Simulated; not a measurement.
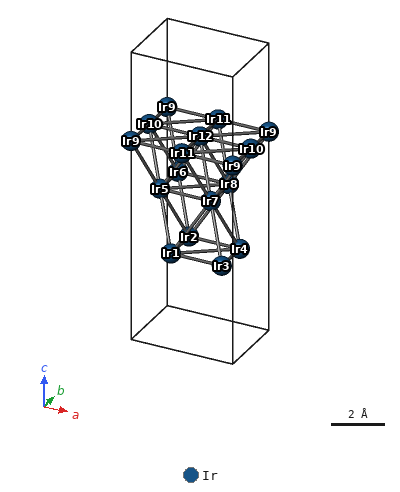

The input geometry (ball-and-stick view of the cell of the calculation, with the vacuum cut short, seen slightly off an axis; atoms are numbered from 1 in the order of the input). An atom can appear more than once, as a periodic image.

Ir: single-point calculation

The run: single-point calculation of Ir (slab, 12 atoms in the cell). Method and program: DFT PBE, scalar-relativistic, plane waves, PAW, PAW set soft_1, no spin polarisation.

The structure derives from an entry of the Crystallography Open Database. Figures and captions count atoms from 1; the log counts them from 0 in places.

Input
```yaml
crystal:
  lattice:
    - [5.4735201746, 0.0, 0.0]
    - [-2.7367600873, 4.7402075193, 0.0]
    - [0.0, 0.0, 22.3425801345]
  atoms:
    - { symbol: Ir, position: [0.3333333333, 0.1666666667, 0.1790303526] }
    - { symbol: Ir, position: [0.3333333333, 0.6666666667, 0.1790303526] }
    - { symbol: Ir, position: [0.8333333333, 0.1666666667, 0.1790303526] }
    - { symbol: Ir, position: [0.8333333333, 0.6666666667, 0.1790303526] }
    - { symbol: Ir, position: [0.1666666667, 0.3333333333, 0.2762134047] }
    - { symbol: Ir, position: [0.1666666667, 0.8333333333, 0.2762134047] }
    - { symbol: Ir, position: [0.6666666667, 0.3333333333, 0.2762134047] }
    - { symbol: Ir, position: [0.6666666667, 0.8333333333, 0.2762134047] }
    - { symbol: Ir, position: [0.0, 0.0, 0.3733937658] }
    - { symbol: Ir, position: [0.0, 0.5, 0.3733937658] }
    - { symbol: Ir, position: [0.5, 0.0, 0.3733937658] }
    - { symbol: Ir, position: [0.5, 0.5, 0.3733937658] }
basis:
  ecutwfc: 420
kpoints:
  mp_grid: { grid: [6, 6, 1] }
hamiltonian:
  xc: pbe
  pseudopotentials: { kind: paw, paw: { folder: soft_1 } }
scf:
  occupations: { method: gaussian, width: 0.1 }
output:
  forces: true
  eigenvalues: true
efield:
  axis: 3
  dipole_correction: true
  ramp_width: 0.04
```

Hardware: 4 threads of Arm Neoverse N1, 98 GiB of memory available, shared host.

Launched with:
```bash
dft run input.yaml --threads 4 --pin off --max-ram 12288MiB --backend cpu --events-out ev --progress --plain --runs-dir out
```

Log
```
Engine: dft, aarch64-unknown-linux-gnu
Pseudopotentials: kind: paw
Pseudopotential: Ir, paw, valence charge 17, recommended cutoff 420 eV (normal), [file]
Functional definition: PBE
  parameter kappa = 0.804
  parameter beta = 0.06672455060314922
  exchange = pbe_x(kappa = kappa, mu = beta*pi^2/3)
  correlation = pbe_c(beta = beta)
Crystal: 12 atoms, lattice volume = 579.692 Å³
Basis set: ecut = 420 eV, 11277 PW (Γ), exchange–correlation on 80×80×300 points (8 copies of the dense FFT grid, shifted against one another)
Bands: 123, of which v1, the nominal top of the filled ones, is band 102 counted from 1 (101 counted from 0)
Symmetry: 24 space group operations
k-points: 7 of 36 (time reversal used)
Non-local potential: Ir, projectors of the file, l = 0: 3, l = 1: 2, l = 2: 2, l = 3: 1
PAW form: soft (Blöchl's): semilocal exchange-correlation on the pseudo side does not see the compensation charge
PAW one-centre angular grid: Ir, 590 points (default); XC on 64 Gauss nodes
Initial density: superposition of atomic densities (neutral atoms: chi_scale 0, normalization atom)
Initial wavefunctions: pseudopotential atomic-orbital guess
Functional: x = pbe(κ = 0.804, μ = 0.2195149727645171), c = pbe(β = 0.06672455060314922)
iter 1 solved again at ethr=3.09e-3 eV; its pass at ethr=3.10e-3 eV (dr2=6.30e0 eV) is discarded
SCF iter   1: F=—  HF=-143236.155161 eV  |F-HF|=—  |Δ(HF+E_count)|=         —  Δρ=2.77e-2  dr2=6.32e0  ethr=3.09e-3  p=-0.000 e·Å  D=-2.27e-8 V/Å  ΔV_dip=0.00 eV  dr2_dipole=4.77e-8  V_vac-E_F(+/−)=6.50/6.50 eV  ⟨swp⟩=1.6  Hψ=4991  notcnv=0
efield: sawtooth ramp at fractional position 0.7562 (placed from the atoms, in the widest stretch of the axis that holds none; the zero of the levels goes with the place), width 0.0400; the density the first Hamiltonian is built on has a dipole p = -0.000 e·Å; the dipole correction subtracts the counter field D = -2.27e-8 V/Å, which shifts the + side's vacuum level by +0.00 eV against the − side's; the planar-averaged density in the ramp window peaks in size at 6.4e-7 e/Å³
preconditioner: auto → LDOS  [insulator: Δε(μ)=0.135 eV  Ē_g=6.172 eV  σ=0.100 eV  W_gap=0.58  n_scr=94 (ndim 8)  ℏωp=16.0 eV  f_vac=0.630  D(μ)=12.74/eV (n_scr^D=80)  ε∞_Penn≈7.7  β→1.0]
SCF iter   2: F=—  HF=-143236.852379 eV  |F-HF|=—  |Δ(HF+E_count)|=   6.97e-1  Δρ=2.95e-2  dr2=9.25e0  ethr=3.09e-3  p=0.000 e·Å  D=5.32e-5 V/Å  ΔV_dip=-0.00 eV  dr2_dipole=2.48e-4  V_vac-E_F(+/−)=5.09/5.09 eV  ⟨swp⟩=5.4  Hψ=2279  notcnv=0  defer=7
SCF iter   3: F=—  HF=-143234.493584 eV  |F-HF|=—  |Δ(HF+E_count)|=    2.36e0  Δρ=3.70e-3  dr2=9.72e-2  ethr=3.09e-3  p=-0.000 e·Å  D=-7.92e-5 V/Å  ΔV_dip=0.00 eV  dr2_dipole=1.03e-5  V_vac-E_F(+/−)=5.62/5.61 eV  ⟨swp⟩=3.1  Hψ=1804  notcnv=0  defer=65
SCF iter   4: F=—  HF=-143234.484812 eV  |F-HF|=—  |Δ(HF+E_count)|=   8.77e-3  Δρ=1.52e-3  dr2=1.18e-2  ethr=4.77e-5  p=0.000 e·Å  D=8.68e-5 V/Å  ΔV_dip=-0.00 eV  dr2_dipole=2.09e-6  V_vac-E_F(+/−)=5.42/5.42 eV  ⟨swp⟩=2.4  Hψ=1599  notcnv=0  defer=65
SCF iter   5: F=—  HF=-143234.484994 eV  |F-HF|=—  |Δ(HF+E_count)|=   1.81e-4  Δρ=4.18e-4  dr2=1.28e-3  ethr=5.77e-6  p=-0.000 e·Å  D=-5.60e-5 V/Å  ΔV_dip=0.00 eV  dr2_dipole=2.08e-7  V_vac-E_F(+/−)=5.39/5.38 eV  ⟨swp⟩=3.7  Hψ=2021  notcnv=0  defer=65
SCF iter   6: F=—  HF=-143234.485541 eV  |F-HF|=—  |Δ(HF+E_count)|=   5.47e-4  Δρ=1.51e-4  dr2=4.96e-4  ethr=6.27e-7  p=0.000 e·Å  D=7.27e-5 V/Å  ΔV_dip=-0.00 eV  dr2_dipole=2.00e-8  V_vac-E_F(+/−)=5.35/5.36 eV  ⟨swp⟩=2.0  Hψ=1170  notcnv=0  defer=65
SCF iter   7: F=—  HF=-143234.485497 eV  |F-HF|=—  |Δ(HF+E_count)|=   4.42e-5  Δρ=6.14e-5  dr2=7.80e-5  ethr=2.43e-7  p=-0.000 e·Å  D=-4.48e-5 V/Å  ΔV_dip=0.00 eV  dr2_dipole=3.29e-8  V_vac-E_F(+/−)=5.34/5.34 eV  ⟨swp⟩=2.4  Hψ=1266  notcnv=0  defer=65
SCF iter   8: F=—  HF=-143234.485925 eV  |F-HF|=—  |Δ(HF+E_count)|=   4.29e-4  Δρ=2.59e-5  dr2=7.05e-6  ethr=3.82e-8  p=0.000 e·Å  D=9.03e-6 V/Å  ΔV_dip=-0.00 eV  dr2_dipole=1.20e-8  V_vac-E_F(+/−)=5.34/5.34 eV  ⟨swp⟩=2.7  Hψ=1437  notcnv=0  defer=65
SCF iter   9: F=—  HF=-143234.485929 eV  |F-HF|=—  |Δ(HF+E_count)|=   3.56e-6  Δρ=7.96e-6  dr2=6.04e-7  ethr=3.46e-9  p=-0.000 e·Å  D=-5.52e-7 V/Å  ΔV_dip=0.00 eV  dr2_dipole=1.97e-10  V_vac-E_F(+/−)=5.34/5.34 eV  ⟨swp⟩=2.4  Hψ=1241  notcnv=0  defer=65
SCF iter  10: F=-143234.485930 eV  HF=-143234.485930 eV  |F-HF|=1.31e-7  |Δ(HF+E_count)|=   9.20e-7  Δρ=1.41e-6  dr2=7.84e-9  ethr=4.90e-11  p=0.000 e·Å  D=5.28e-8 V/Å  ΔV_dip=-0.00 eV  dr2_dipole=1.81e-11  V_vac-E_F(+/−)=5.34/5.34 eV  ⟨swp⟩=15.9  Hψ=4254  notcnv=0
SCF 1 converged in 10 iterations: F = -143234.485930 eV  dr2 = 7.84e-9
  greatest PAW one-centre occupation: 1.000 electrons in one spin orbital (limit 2), on the Ir atom at site 7 (counted from 0), in its partial waves of l = 0
```

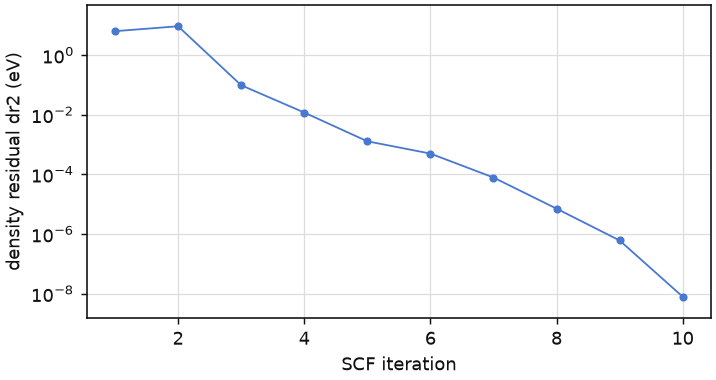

Convergence of the self-consistent field: density residual dr2 against the SCF iteration. The residual falls almost steadily, with no more than small rises.

```
SCF converged after 10 iterations
Free energy (F): -143234.485930 eV
Harris-Foulkes:  -143234.485930 eV  (|F-HF|=1.31e-7)
Internal energy: -143234.405038 eV  (E = F + TS)
E sigma→0 (E₀):  -143234.445484 eV
Entropy (-TS):   -0.080892 eV (-6.741 meV/atom)
Fermi energy:    3.763181 eV
Dipole field:    D = 0.000003 V/Å  (p = 0.000011 e·Å, saw-weighted, corrected)
Work function:   Φ+ = 5.3355 eV   Φ− = 5.3356 eV
Levels:          The Fermi level and band energies are counted from a zero that moves with the ramp; work functions are not
--- Per-component energies (eV) ---
  E_band       = -5400.801133
  E_kinetic    = 6458.424182
  E_local      = -292397.998276  (includes V_loc(G=0)·N_el)
  E_nonlocal   = 2280.834097
  E_hartree    = 142343.184087
  E_xc         = -2749.482302
  E_vxc        = -3061.669530  (∫ρ·V_xc dr)
  E_paw        = -111181.723192  (= ΣΔE_a)
  E_vpaw       = -3366.744132  (= ΣTr[D̂ρ^β])
  E_aug_tail   = 0.004264  (compensation charges beyond the density's cutoff)
  E_efield     = 0.000000  (sawtooth field / dipole correction)
  E_vefield    = -0.000000  (∫n·V_field dr)
  E_ewald      = 112012.352102
  E_smearing   = -0.080892  (= −TS)
  E_closure    = 0.000000  (closes the sum)
  Σ components = -143234.485930   (vs F -143234.485930, Δ=0.00e0)
--- Forces (eV/Å), atoms counted from 1 ---
  atom   1  Ir     0.00000000    -0.00000000    -0.00009467
  atom   2  Ir    -0.00000000    -0.00000000    -0.00009467
  atom   3  Ir    -0.00000000    -0.00000000    -0.00009467
  atom   4  Ir    -0.00000000    -0.00000000    -0.00009467
  atom   5  Ir    -0.00000000    -0.00000000    -0.00057760
  atom   6  Ir    -0.00000000    -0.00000000    -0.00057760
  atom   7  Ir    -0.00000000    -0.00000000    -0.00057760
  atom   8  Ir    -0.00000000    -0.00000000    -0.00057760
  atom   9  Ir     0.00000000     0.00000000     0.00067112
  atom  10  Ir     0.00000000     0.00000000     0.00067112
  atom  11  Ir     0.00000000     0.00000000     0.00067112
  atom  12  Ir     0.00000000     0.00000000     0.00067112
  max |Σ_I F_I| component: 4.60e-6 eV/Å
--- Band table (eV; the first three rows and the last of 7) ---
  k-point 0: bands = ["-89.2625", "-89.2224", "-89.2224", "-89.2224", "-88.6287", "-88.6275", "-88.5898", "-88.5898", "-88.5898", "-88.5896", "-88.5896", "-88.5896", "-46.3590", "-46.3590", "-46.3590", "-46.2386", "-46.1347", "-46.1347", "-46.1347", "-45.9202", "-45.9202", "-45.9202", "-45.7796", "-45.7796", "-45.7177", "-45.7177", "-45.7177", "-45.6442", "-45.6442", "-45.6442", "-45.4083", "-45.3345", "-45.3345", "-45.3345", "-45.3046", "-45.3046", "-45.3046", "-45.2950", "-45.2950", "-45.2950", "-45.2917", "-45.2901", "-45.2901", "-45.2901", "-45.1705", "-45.1705", "-45.1667", "-45.1667", "-6.3311", "-4.2063", "-3.8890", "-3.6438", "-3.6438", "-3.6438", "-3.2941", "-3.2941", "-3.2941", "-2.7672", "-2.7672", "-2.7672", "-2.3180", "-2.3180", "-2.3180", "-0.8307", "-0.8307", "-0.8307", "-0.0940", "-0.0940", "-0.0940", "-0.0330", "-0.0330", "0.1340", "0.3246", "0.3938", "0.3938", "0.3938", "0.4925", "0.4925", "0.9442", "0.9442", "1.0897", "1.0897", "1.0897", "2.5313", "2.5313", "2.5313", "2.6208", "2.6208", "2.6208", "2.6314", "2.6580", "2.6580", "3.3983", "3.3983", "4.1263", "4.1273", "4.1273", "4.1273", "4.2805", "4.2805", "4.2805", "4.4841", "4.4841", "4.6366", "4.6366", "4.6366", "4.7456", "4.7456", "4.7456", "5.2397", "5.2397", "5.2397", "5.3306", "5.3306", "5.3306", "6.9380", "6.9380", "6.9380", "7.2043", "7.2043", "7.2043", "8.7647", "9.0240"]
  k-point 1: bands = ["-89.2598", "-89.2251", "-89.2224", "-89.2224", "-88.6261", "-88.6250", "-88.5924", "-88.5922", "-88.5898", "-88.5898", "-88.5896", "-88.5896", "-46.3383", "-46.3383", "-46.3225", "-46.2297", "-46.1371", "-46.1309", "-46.1309", "-45.9440", "-45.9440", "-45.9109", "-45.8226", "-45.7892", "-45.6970", "-45.6970", "-45.6819", "-45.6304", "-45.6304", "-45.6197", "-45.3983", "-45.3330", "-45.3323", "-45.3323", "-45.3247", "-45.3247", "-45.3147", "-45.3147", "-45.2958", "-45.2953", "-45.2936", "-45.2908", "-45.2908", "-45.2865", "-45.2051", "-45.2032", "-45.1796", "-45.1754", "-6.0692", "-3.9440", "-3.6354", "-3.6217", "-3.4271", "-3.4271", "-3.1904", "-3.1280", "-3.1280", "-2.6977", "-2.6381", "-2.6381", "-2.1989", "-2.0596", "-2.0596", "-0.8428", "-0.8428", "-0.7648", "-0.3680", "-0.0091", "0.0029", "0.0029", "0.0057", "0.1096", "0.1464", "0.1464", "0.1671", "0.4593", "0.6254", "0.6938", "0.8482", "0.8713", "1.0341", "1.0341", "1.1587", "2.0513", "2.1536", "2.1536", "2.2608", "2.5214", "2.5214", "2.5259", "2.5566", "2.6061", "3.1067", "3.3256", "3.3256", "3.4251", "3.5428", "3.9653", "3.9653", "4.0438", "4.0710", "4.0791", "4.1787", "4.1787", "4.3189", "4.3189", "4.4224", "4.4995", "4.8821", "4.9088", "4.9088", "5.0009", "5.0595", "5.7635", "6.0939", "6.0939", "6.9412", "6.9412", "7.6588", "8.2382", "8.2382", "8.9456", "9.2413"]
  k-point 2: bands = ["-89.2525", "-89.2325", "-89.2224", "-89.2224", "-88.6190", "-88.6181", "-88.5995", "-88.5991", "-88.5898", "-88.5898", "-88.5896", "-88.5896", "-46.2875", "-46.2875", "-46.2216", "-46.2058", "-46.1494", "-46.1234", "-46.1234", "-46.0003", "-46.0003", "-45.9345", "-45.8854", "-45.8151", "-45.6477", "-45.6477", "-45.5941", "-45.5941", "-45.5835", "-45.5455", "-45.3768", "-45.3715", "-45.3715", "-45.3699", "-45.3699", "-45.3348", "-45.3244", "-45.3181", "-45.3181", "-45.3064", "-45.2985", "-45.2967", "-45.2967", "-45.2733", "-45.2714", "-45.2632", "-45.2043", "-45.1990", "-5.3497", "-3.7607", "-3.2849", "-2.9779", "-2.9373", "-2.8720", "-2.8720", "-2.7397", "-2.7397", "-2.4978", "-2.2594", "-2.2594", "-1.8624", "-1.4141", "-1.4141", "-0.9478", "-0.9136", "-0.9136", "-0.7004", "-0.5537", "-0.4501", "-0.4501", "0.0043", "0.0342", "0.3367", "0.3367", "0.5666", "0.6031", "0.6316", "0.6747", "0.7393", "0.7393", "0.8649", "0.9449", "1.3837", "1.4884", "1.5260", "1.5260", "1.7778", "1.7910", "1.7910", "1.8554", "2.0622", "2.1748", "2.1748", "2.3602", "2.5064", "2.9433", "3.0573", "3.0922", "3.0922", "3.4116", "3.4258", "3.5758", "3.5758", "3.8162", "3.8318", "3.9951", "4.2089", "4.2089", "4.5411", "4.6705", "4.8106", "4.8106", "5.0196", "6.6372", "6.6372", "6.8234", "7.2562", "7.3512", "7.3512", "9.1047", "9.1047", "9.4753", "9.8900"]
  k-point 6: bands = ["-89.2375", "-89.2375", "-89.2375", "-89.2174", "-88.6044", "-88.6044", "-88.6044", "-88.6039", "-88.6039", "-88.6039", "-88.5849", "-88.5849", "-46.1899", "-46.1899", "-46.1602", "-46.1602", "-46.1602", "-46.1233", "-46.1233", "-46.1233", "-46.1029", "-45.8994", "-45.8994", "-45.8994", "-45.5570", "-45.5481", "-45.5480", "-45.4965", "-45.4904", "-45.4904", "-45.4904", "-45.4644", "-45.4644", "-45.4644", "-45.3393", "-45.3393", "-45.3393", "-45.3060", "-45.3060", "-45.3060", "-45.3047", "-45.3046", "-45.2777", "-45.2777", "-45.2777", "-45.2692", "-45.2692", "-45.2692", "-3.8287", "-3.8287", "-3.8287", "-2.4141", "-2.4141", "-2.4141", "-2.0199", "-2.0167", "-2.0165", "-1.8187", "-1.8187", "-1.8187", "-1.6404", "-1.6404", "-1.6404", "-1.2452", "-1.2452", "-0.7545", "-0.7545", "-0.7545", "-0.4076", "-0.4076", "-0.4076", "-0.2671", "-0.2671", "-0.2671", "0.1074", "0.1074", "0.1074", "0.1591", "0.7870", "0.7870", "0.7996", "0.8357", "1.1180", "1.1180", "1.1180", "1.1599", "1.1599", "1.1599", "1.7785", "1.7785", "1.7785", "2.4293", "2.4293", "2.4293", "2.4380", "2.4381", "2.7674", "2.7674", "2.7674", "3.7106", "3.7106", "3.7106", "3.8695", "3.8695", "3.9571", "3.9571", "3.9571", "4.0818", "4.0818", "4.0818", "4.2139", "4.2139", "4.2139", "4.2400", "6.5631", "6.5631", "6.5631", "9.3967", "9.4606", "9.4606", "9.4606", "9.5304", "9.5304"]
```

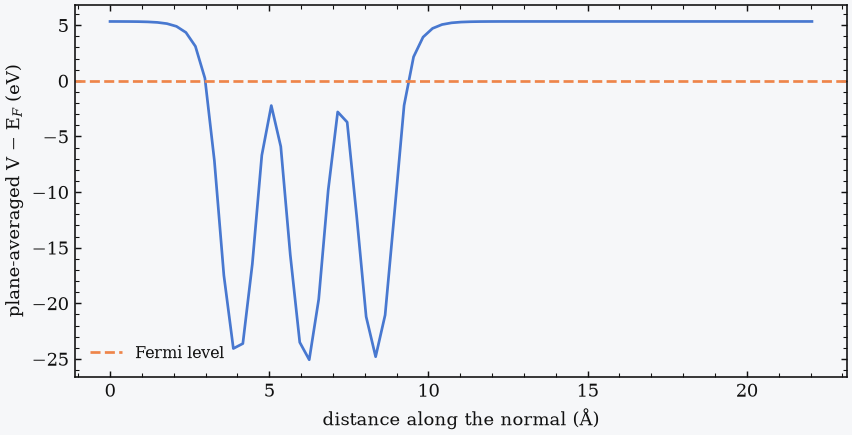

Plane average of the electrostatic potential energy of an electron across the cell, from the Fermi level. The vacuum level lies 5.34 eV above the Fermi level.

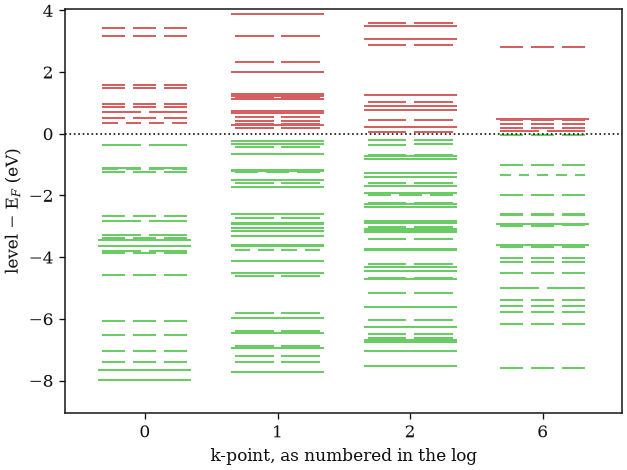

Kohn–Sham levels near the Fermi level (dotted) at the few k-points that the log prints; levels within 0.02 eV of each other stand side by side. The system is metallic on the full mesh.

Key numbers

- outcome: converged
- electrons treated: 204
- free energy: −143234.4859 eV
- work function, top face: 5.34 eV
- work function, bottom face: 5.34 eV
- Fermi energy: 3.763 eV
- gap on the k-point mesh: none (metallic)
- work function (upper face): 5.34 eV
- largest force (length of the vector): 0.001 eV/Å
- wall time: 23 s (CPU time 90 s)
- peak memory: 1.5 GiB

Notes

Spin–orbit coupling is left out, which matters for Ir.
